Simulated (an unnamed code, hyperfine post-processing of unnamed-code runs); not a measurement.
# Reading the 31P spectrum of Na3FePCO7 (Bonshtedtite)

Calculated values: DFT, PBEsol+U, plane-wave PAW, default files (PAW set soft_2), collinear spin, scalar-relativistic (unnamed code), contact and point-dipole shifts scaled to 320 K with Θ = 0 K (a pure Curie law); spin-only moments, above the ordering temperature.

```xyz
26
Lattice="5.1370 0.0000 0.0000 0.0000 6.6440 0.0000 -0.0861 0.0000 8.9076" Properties=species:S:1:pos:R:3 pbc="T T T"
Fe    1.4187    4.9830    1.3194
Fe    3.6322    1.6610    7.5882
P     4.0143    4.9830    8.1265
P     1.0365    1.6610    0.7811
Na    3.7120    4.9830    5.1800
Na    1.3389    1.6610    3.7276
Na    1.2151    3.3382    6.8155
Na    3.8358    0.0162    2.0921
Na    3.8358    3.3058    2.0921
Na    1.2151    6.6278    6.8155
O     4.0308    1.6610    3.6962
O     1.0201    4.9830    5.2114
O     3.6307    3.7400    7.2681
O     1.4202    0.4180    1.6395
O     1.4202    2.9040    1.6395
O     3.6307    6.2260    7.2681
O     3.3862    4.9830    0.5806
O     1.6647    1.6610    8.3270
O     2.2711    4.9830    3.3537
O     2.7798    1.6610    5.5538
O     0.0477    4.9830    3.1903
O     5.0032    1.6610    5.7173
O     0.4161    4.9830    8.3512
O     4.6347    1.6610    0.5564
C     1.1106    4.9830    3.9298
C     3.9402    1.6610    4.9778
```

31P MAS at 7.05 T (121.6 MHz), 20 kHz, 320 K; contact and dipolar shift alone, no orbital or quadrupolar part; lines under 1.5 % of the strongest are left out. NMR lines, with heights relative to the strongest:

```
position (ppm)  intensity
        5762.4        2.5
        5926.8        9.5
        6091.2         26
        6255.7         55
        6420.1         57
        6584.6         58
        6749.0         84
        6913.5        100
        7077.9         83
        7242.3         46
        7406.8         18
        7571.2        4.6
```

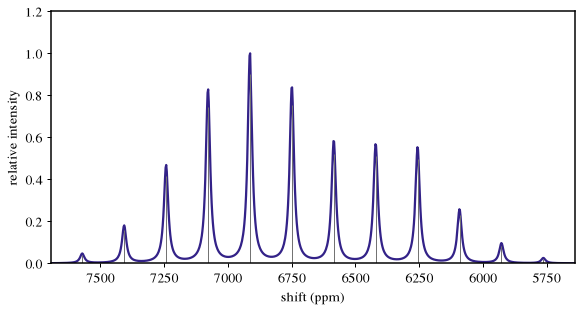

The NMR spectrum, broadened with Lorentzians of width 21 ppm; bars mark the lines.

**Question.** Which lines are isotropic ones rather than spinning sidebands, and which P atoms give them?

Sidebands are spaced by 164 ppm (the spinning rate over the resonance of 121.6 MHz). An isotropic line need not be the tallest: it is the area-weighted centre of its own family of sidebands, and the one that stays put when the rate is changed. Isotropic shifts: 6749 ppm for atom 3 and the 1 atom equivalent to it (4 Fe through links of 124° (1) and 135 to 138° (3)), reduced anisotropy -777 ppm.

Cost of the run (unnamed code, SCF and fields at the nuclei, PBEsol+U, spin-polarised, Na3FePCO7, 26 atoms, k-mesh 5×4×3, cutoff 420 eV): 45 s of wall time on 8 threads of Arm Neoverse V1, shared host.

[Logs are printed without paths, hosts, clocks, repeated set-up lines and the standing remarks that a program may print on its own settings, such as how far it seeks lower states.]

[Hosts, paths, dates, database ids (printed as entryN), source tags and the programs' standing remarks are cut or masked in the printed files.]
